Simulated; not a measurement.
**Run report: LiNbO2, band-structure calculation**

LiNbO2 (8 atoms in the cell), computed with DFT PBE, scalar-relativistic, plane waves, PAW, no spin polarisation.

The structure derives from an entry of the Crystallography Open Database. Figures and captions count atoms from 1; the log counts them from 0 in places.

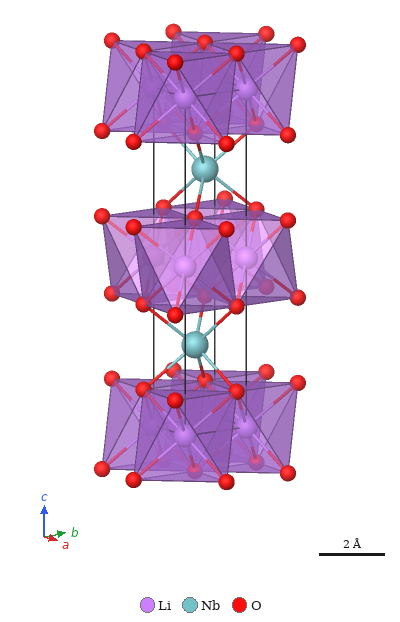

*The input geometry (polyhedral view of the cell of the calculation, seen slightly off an axis; polyhedra are completed across the faces of the cell).*

Input file:
```yaml
crystal:
  lattice:
    - [2.9203124508, 0.0, 0.0]
    - [-1.4601562254, 2.5290647694, 0.0]
    - [0.0, 0.0, 10.5317735745]
  atoms:
    - { symbol: Li, position: [0.0, 0.0, 0.0] }
    - { symbol: Li, position: [0.0, 0.0, 0.5] }
    - { symbol: Nb, position: [0.3333333333, 0.6666666667, 0.75] }
    - { symbol: Nb, position: [0.6666666667, 0.3333333333, 0.25] }
    - { symbol: O, position: [0.3333333333, 0.6666666667, 0.1238073219] }
    - { symbol: O, position: [0.6666666667, 0.3333333333, 0.6238073219] }
    - { symbol: O, position: [0.3333333333, 0.6666666667, 0.3761926781] }
    - { symbol: O, position: [0.6666666667, 0.3333333333, 0.8761926781] }
basis:
  ecutwfc: 420
kpoints:
  mp_grid: { grid: [12, 12, 4] }
  band_path:
    path:
      - [[0.0, 0.0, 0.0], [0.5, 0.0, 0.0], [0.33333333, 0.33333333, 0.0], [0.0, 0.0, 0.0], [0.0, 0.0, 0.5], [0.5, 0.0, 0.5], [0.33333333, 0.33333333, 0.5], [0.0, 0.0, 0.5]]
      - [[0.5, 0.0, 0.5], [0.5, 0.0, 0.0]]
      - [[0.33333333, 0.33333333, 0.5], [0.33333333, 0.33333333, 0.0]]
    npoints: 14
hamiltonian:
  xc: pbe
scf:
  occupations: { method: gaussian, width: 0.02 }
  n_extra_bands: 20
output:
  forces: true
  stress: true
  eigenvalues: true
  populations: true
  dos: { projected: true, de: 0.02, nscf_kmesh: { grid: [18, 18, 6] } }
  bader: true
  write_density: true
  write_potential: true
  elf: true
  volumetric_format: npy
```

Run on 2 threads of AMD EPYC (Zen 5), 176 GiB of memory available, shared host.

Launched with:
```bash
dft run input.yaml --threads 2 --pin off --max-ram 5120MiB --backend cpu --events-out ev --progress --plain --runs-dir out
```

Log:
```
scf.n_extra_bands = 20 over 28 filled bands (N_el = 56.0): the run solves 48 bands
Engine: dft, x86_64-unknown-linux-gnu
Pseudopotentials: kind: paw
Pseudopotential: Li, paw, valence charge 3, recommended cutoff 420 eV (normal), Li.paw
Pseudopotential: Nb, paw, valence charge 13, recommended cutoff 420 eV (normal), Nb.paw
Pseudopotential: O, paw, valence charge 6, recommended cutoff 420 eV (normal), O.paw
Functional definition: PBE
  parameter kappa = 0.804
  parameter beta = 0.06672455060314922
  exchange = pbe_x(kappa = kappa, mu = beta*pi^2/3)
  correlation = pbe_c(beta = beta)
Crystal: 8 atoms, lattice volume = 77.784 Å³
Basis set: ecut = 420 eV, 1523 PW (Γ), exchange–correlation on 40×40×144 points (8 copies of the dense FFT grid, shifted against one another)
Bands: 48, of which v1, the nominal top of the filled ones, is band 28 counted from 1 (27 counted from 0)
Symmetry: 24 space group operations
Space group: P63/mmc (ITA 194), of the structure as read, at distance tolerance 4.3e-5 Å
k-points: 57 of 576
Non-local potential: Li, projectors of the file, l = 0: 3, l = 1: 2, l = 2: 1
Non-local potential: Nb, projectors of the file, l = 0: 3, l = 1: 2, l = 2: 2, l = 3: 1
Non-local potential: O, projectors of the file, l = 0: 2, l = 1: 2, l = 2: 1
PAW form: soft (Blöchl's): semilocal exchange-correlation on the pseudo side does not see the compensation charge
PAW one-centre angular grid: Li, 110 points (default); XC on 64 Gauss nodes
PAW one-centre angular grid: Nb, 590 points (default); XC on 64 Gauss nodes
PAW one-centre angular grid: O, 110 points (default); XC on 64 Gauss nodes
Initial density: superposition of atomic densities (neutral atoms: chi_scale 0, normalization atom), corrected by the library's trained network
Initial wavefunctions: pseudopotential atomic-orbital guess
Functional: x = pbe(κ = 0.804, μ = 0.2195149727645171), c = pbe(β = 0.06672455060314922)
SCF iter   1: F=—  HF=-11792.932181 eV  |F-HF|=—  |Δ(HF+E_count)|=         —  Δρ=8.90e-3  dr2=3.32e-2  ethr=1.77e-3  ⟨swp⟩=5.9  Hψ=12360  notcnv=0  defer=129
preconditioner: auto → Resta (q_TF=auto, 2.583 Å⁻¹)  ε∞=3.5  [insulator: Δε(μ)=1.664 eV  Ē_g=15.983 eV  σ=0.020 eV  W_gap=1.00  n_scr=26 (ndim 8)  ℏωp=25.3 eV  f_vac=0.000  D(μ)=0.00/eV (n_scr^D=0)  ε∞_Penn≈3.5]
SCF iter   2: F=—  HF=-11792.931549 eV  |F-HF|=—  |Δ(HF+E_count)|=   6.32e-4  Δρ=4.35e-3  dr2=8.10e-3  ethr=5.94e-5  ⟨swp⟩=2.0  Hψ=3621  notcnv=0  defer=713
SCF iter   3: F=—  HF=-11792.932932 eV  |F-HF|=—  |Δ(HF+E_count)|=   1.38e-3  Δρ=5.15e-4  dr2=1.69e-4  ethr=1.45e-5  ⟨swp⟩=2.9  Hψ=3996  notcnv=0  defer=713
SCF iter   4: F=—  HF=-11792.933002 eV  |F-HF|=—  |Δ(HF+E_count)|=   7.10e-5  Δρ=8.68e-5  dr2=3.79e-6  ethr=3.01e-7  ⟨swp⟩=2.0  Hψ=2797  notcnv=0  defer=713
SCF iter   5: F=—  HF=-11792.932818 eV  |F-HF|=—  |Δ(HF+E_count)|=   1.84e-4  Δρ=1.64e-5  dr2=1.23e-7  ethr=6.77e-9  ⟨swp⟩=2.0  Hψ=3499  notcnv=0  defer=713
SCF iter   6: F=-11792.932818 eV  HF=-11792.932818 eV  |F-HF|=6.84e-10  |Δ(HF+E_count)|=   9.97e-8  Δρ=2.41e-6  dr2=4.00e-9  ethr=1.79e-10  ⟨swp⟩=13.3  Hψ=17502  notcnv=0
SCF 1 converged in 6 iterations: F = -11792.932818 eV  dr2 = 4.00e-9
  greatest PAW one-centre occupation: 1.000 electrons in one spin orbital (limit 2), on the Li atom at site 0 (counted from 0), in its partial waves of l = 0
NSCF: frozen V_eff on 129 k-points
NSCF: frozen V_eff on 148 k-points
SCF converged after 6 iterations
Free energy (F): -11792.932818 eV
Harris-Foulkes:  -11792.932818 eV  (|F-HF|=6.84e-10)
Internal energy: -11792.932818 eV  (E = F + TS)
E sigma→0 (E₀):  -11792.932818 eV
Fermi energy:    14.028246 eV
--- Per-component energies (eV) ---
  E_band       = -342.968914
  E_kinetic    = 1540.790256
  E_local      = -3293.467904  (includes V_loc(G=0)·N_el)
  E_nonlocal   = 360.890185
  E_hartree    = 1133.166998
  E_xc         = -672.178665
  E_vxc        = -836.321780  (∫ρ·V_xc dr)
  E_paw        = -6819.728138  (= ΣΔE_a)
  E_vpaw       = -381.202411  (= ΣTr[D̂ρ^β])
  E_aug_tail   = 0.009831  (compensation charges beyond the density's cutoff)
  E_ewald      = -4042.415382
  E_smearing   = -0.000000  (= −TS)
  E_closure    = -0.000000  (closes the sum)
  Σ components = -11792.932818   (vs F -11792.932818, Δ=0.00e0)
--- Forces (eV/Å), atoms counted from 1 ---
  atom   1  Li     0.00000000    -0.00000000     0.00000000
  atom   2  Li     0.00000000    -0.00000000    -0.00000000
  atom   3  Nb     0.00000000    -0.00000000     0.00000000
  atom   4  Nb     0.00000000     0.00000000     0.00000000
  atom   5  O     -0.00000000     0.00000000    -0.00011925
  atom   6  O     -0.00000000    -0.00000000    -0.00011925
  atom   7  O      0.00000000     0.00000000     0.00011925
  atom   8  O      0.00000000    -0.00000000     0.00011925
  max |Σ_I F_I| component: 3.70e-17 eV/Å
--- Stress (GPa, compression-positive) ---
       -0.003197      -0.000000       0.000000
        0.000000      -0.003197       0.000000
        0.000000       0.000000      -0.001816
  P = ⅓ Tr σ = -0.0027 GPa (-0.027 kbar)
--- Band table (eV; the first three rows and the last of 57) ---
  k-point 0: bands = ["-42.6092", "-42.6091", "-32.7022", "-32.7019", "-18.9760", "-18.9751", "-18.0817", "-18.0817", "-18.0817", "-18.0817", "-7.1459", "-6.9710", "-5.9931", "-5.7707", "5.3046", "6.2035", "8.0368", "8.1710", "8.1710", "8.2084", "8.2084", "8.8639", "8.8639", "8.9413", "8.9413", "9.5803", "12.7871", "13.2122", "14.8445", "14.8445", "14.9222", "14.9222", "16.1393", "16.1491", "16.1491", "16.1963", "16.2362", "16.2362", "19.5222", "19.8328", "22.2082", "25.5323", "26.7339", "27.2354", "27.2354", "28.5686", "28.5686", "29.9364"]
  k-point 1: bands = ["-42.6092", "-42.6091", "-32.7022", "-32.7020", "-18.9759", "-18.9752", "-18.0817", "-18.0817", "-18.0817", "-18.0817", "-7.1238", "-7.0011", "-5.9561", "-5.7998", "5.4004", "6.0107", "8.1761", "8.1761", "8.2025", "8.2025", "8.3076", "8.8760", "8.8760", "8.9305", "8.9305", "9.3687", "12.8748", "13.1696", "14.8560", "14.8560", "14.9109", "14.9109", "16.1447", "16.1617", "16.1617", "16.1854", "16.2233", "16.2233", "19.5417", "19.7485", "22.5628", "24.6253", "27.3758", "27.3758", "27.6494", "28.2788", "28.2788", "29.6191"]
  k-point 2: bands = ["-42.6091", "-42.6091", "-32.7021", "-32.7021", "-18.9755", "-18.9755", "-18.0817", "-18.0817", "-18.0817", "-18.0817", "-7.0663", "-7.0663", "-5.8742", "-5.8742", "5.6644", "5.6644", "8.1889", "8.1889", "8.1889", "8.1889", "8.8605", "8.8605", "8.9034", "8.9034", "8.9034", "8.9034", "13.0435", "13.0435", "14.8835", "14.8835", "14.8835", "14.8835", "16.1622", "16.1622", "16.1923", "16.1923", "16.1923", "16.1923", "19.6159", "19.6159", "23.4546", "23.4546", "27.7650", "27.7650", "27.7650", "27.7650", "28.8090", "28.8090"]
  k-point 56: bands = ["-42.4051", "-42.4051", "-32.6746", "-32.6746", "-19.1082", "-19.1082", "-18.8829", "-18.8829", "-18.5657", "-18.5657", "-6.2380", "-6.2380", "-5.7889", "-5.7889", "5.7306", "5.7306", "6.8161", "6.8161", "7.0789", "7.0789", "7.5391", "7.5391", "8.4463", "8.4463", "8.4521", "8.4521", "12.6370", "12.6370", "15.2954", "15.2954", "17.1328", "17.1328", "17.2939", "17.2939", "17.3537", "17.3537", "21.8535", "21.8535", "22.5652", "22.5652", "24.2644", "24.2644", "25.6039", "25.6039", "25.7592", "25.7592", "26.2544", "26.2544"]
--- Löwdin populations: 8 sites ---
  site symbol       q [e]
     0     Li      2.2618
     1     Li      2.2618
     2     Nb     12.1261
     3     Nb     12.1261
     4      O      6.7301
     5      O      6.7301
     6      O      6.7301
     7      O      6.7301
  spilling = 0.005420 (of n_electrons = 56.000000)
--- Bader charges: 8 sites ---
  site symbol  charge [e]  shift [e]
     0     Li      0.8974     0.0007
     1     Li      0.8974     0.0007
     2     Nb      1.7152     0.0003
     3     Nb      1.7152     0.0003
     4      O     -1.3063     0.0002
     5      O     -1.3063     0.0002
     6      O     -1.3063     0.0002
     7      O     -1.3063     0.0002
  estimated error of the sums over rays = 6.5e-4 e
```

File bader_charges.tsv:
```
# site	symbol	x_ang	y_ang	z_ang	partial_charge_e	electrons	volume_ang3	relative_density_drop	shared_charge_e	partial_wave_shift_e
# quadrature_error_electrons = 6.5e-4
0	Li	0.0000	0.0000	0.0000	0.89741	2.10259	3.02	-	0.89741	0.00072
1	Li	0.0000	0.0000	5.2659	0.89741	2.10259	3.02	-	0.89741	0.00072
2	Nb	0.0000	1.6860	7.8988	1.71516	39.28484	11.49	-	1.71516	0.00026
3	Nb	1.4602	0.8430	2.6329	1.71515	39.28485	11.49	-	1.71515	0.00026
4	O	0.0000	1.6860	1.3039	-1.30631	9.30631	12.19	-	-1.30631	0.00023
5	O	1.4602	0.8430	6.5698	-1.30627	9.30627	12.19	-	-1.30627	0.00023
6	O	0.0000	1.6860	3.9620	-1.30630	9.30630	12.19	-	-1.30630	0.00023
7	O	1.4602	0.8430	9.2279	-1.30625	9.30625	12.19	-	-1.30625	0.00023
```

File populations.tsv:
```
# site	symbol	l	j	q
# orbitals = lowdin
# n_electrons = 56.000000
# spilling = 0.005420
0	Li	0_1S	-	1.949973
0	Li	0_2S	-	0.311867
1	Li	0_1S	-	1.949973
1	Li	0_2S	-	0.311867
2	Nb	0_4S	-	1.903348
2	Nb	0_5S	-	0.442806
2	Nb	1_4P	-	5.982018
2	Nb	2_4D	-	3.797941
3	Nb	0_4S	-	1.903348
3	Nb	0_5S	-	0.442806
3	Nb	1_4P	-	5.982018
3	Nb	2_4D	-	3.797941
4	O	0_2S	-	1.732961
4	O	1_2P	-	4.997185
5	O	0_2S	-	1.732961
5	O	1_2P	-	4.997185
6	O	0_2S	-	1.732961
6	O	1_2P	-	4.997185
7	O	0_2S	-	1.732961
7	O	1_2P	-	4.997185
```

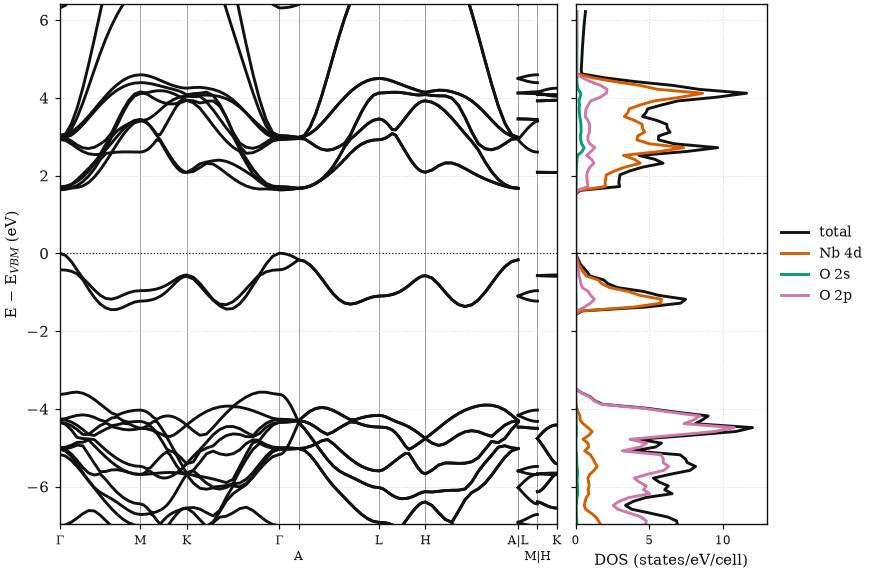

*Band structure along Γ–M–K–Γ–A–L–H–A|L–M|H–K and density of states (projected on Löwdin-orthogonalised atomic shells), with energies from the valence-band top.*

There is a gap of 1.63 eV on this path, direct, at Γ.

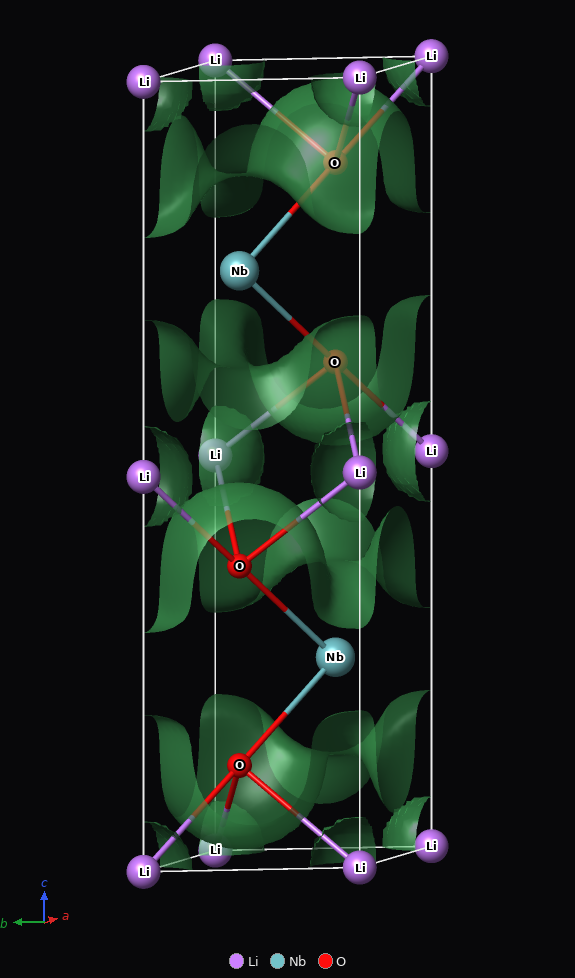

*Isosurface of the valence pseudo-density at 0.2 e/Å³ (green), seen at an oblique angle. Sticks mark near contacts. The outline is the cell set on symmetry axes.*

At this value the density is joined into sheets; it holds about 95 % of the electrons treated as valence (semicore included). It is pinched off along the Li–O (2.13 Å) contacts. On the grid the lowest density along these lines, outside the cores, is 0.16 e/Å³ (Li–O, 2.13 Å), 0.59 e/Å³ (Nb–O, 2.15 Å) and 0.28 e/Å³ (Nb–Nb, 2.92 Å). The fields are those of the smooth PAW valence density.

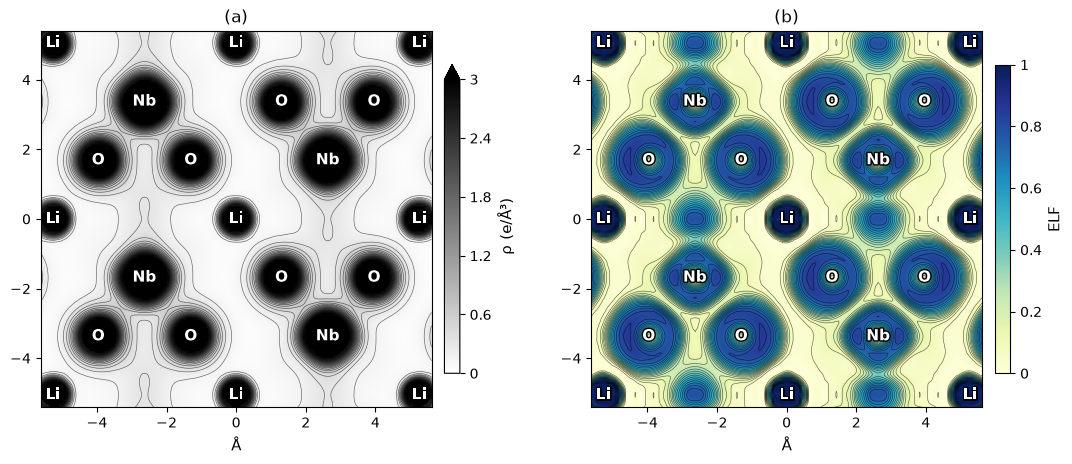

*(a) valence charge density (pseudo); (b) electron localisation function on the (110) plane of the conventional cell.*

Atoms in the plane: Li, Nb and O. Li–O (2.13 Å): ρ is about 0.24 e/Å³ halfway; the ELF is about 0.45 at the midpoint. Nb–O (2.15 Å): ρ at the midpoint is about 0.6 e/Å³; the ELF peaks at about 0.80 in the valence shell of O, 0.6 Å from its nucleus, and drops to about 0.15 between the two atoms. Away from the nuclei the density in this plane falls to 0.04 e/Å³ at its lowest. The strong features right at Li and Nb lie inside the PAW spheres (semicore, d or f shells) and say nothing about bonding.

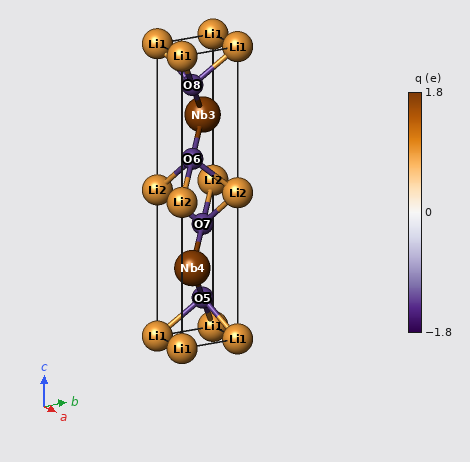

*Bader charges, as the colour of each atom (ball-and-stick view of the cell of the calculation, seen slightly off an axis; atoms are numbered from 1 in the order of the input).*

By element: Li +0.90, Nb +1.72 and O −1.31 e.

Results in brief:

| quantity | value |
| --- | --- |
| outcome | converged |
| space group (tolerance 0.01 Å) | P6₃/mmc (194) |
| electrons treated | 56 |
| free energy | −11792.9328 eV |
| Fermi energy | 14.028 eV |
| gap on the k-point mesh | 1.63 eV |
| gap on the band path | 1.63 eV |
| pressure | 0.00 GPa |
| largest force (length of the vector) | under 0.001 eV/Å |
| wall time | 24 s (CPU time 48 s) |
| peak memory | 0.6 GiB |
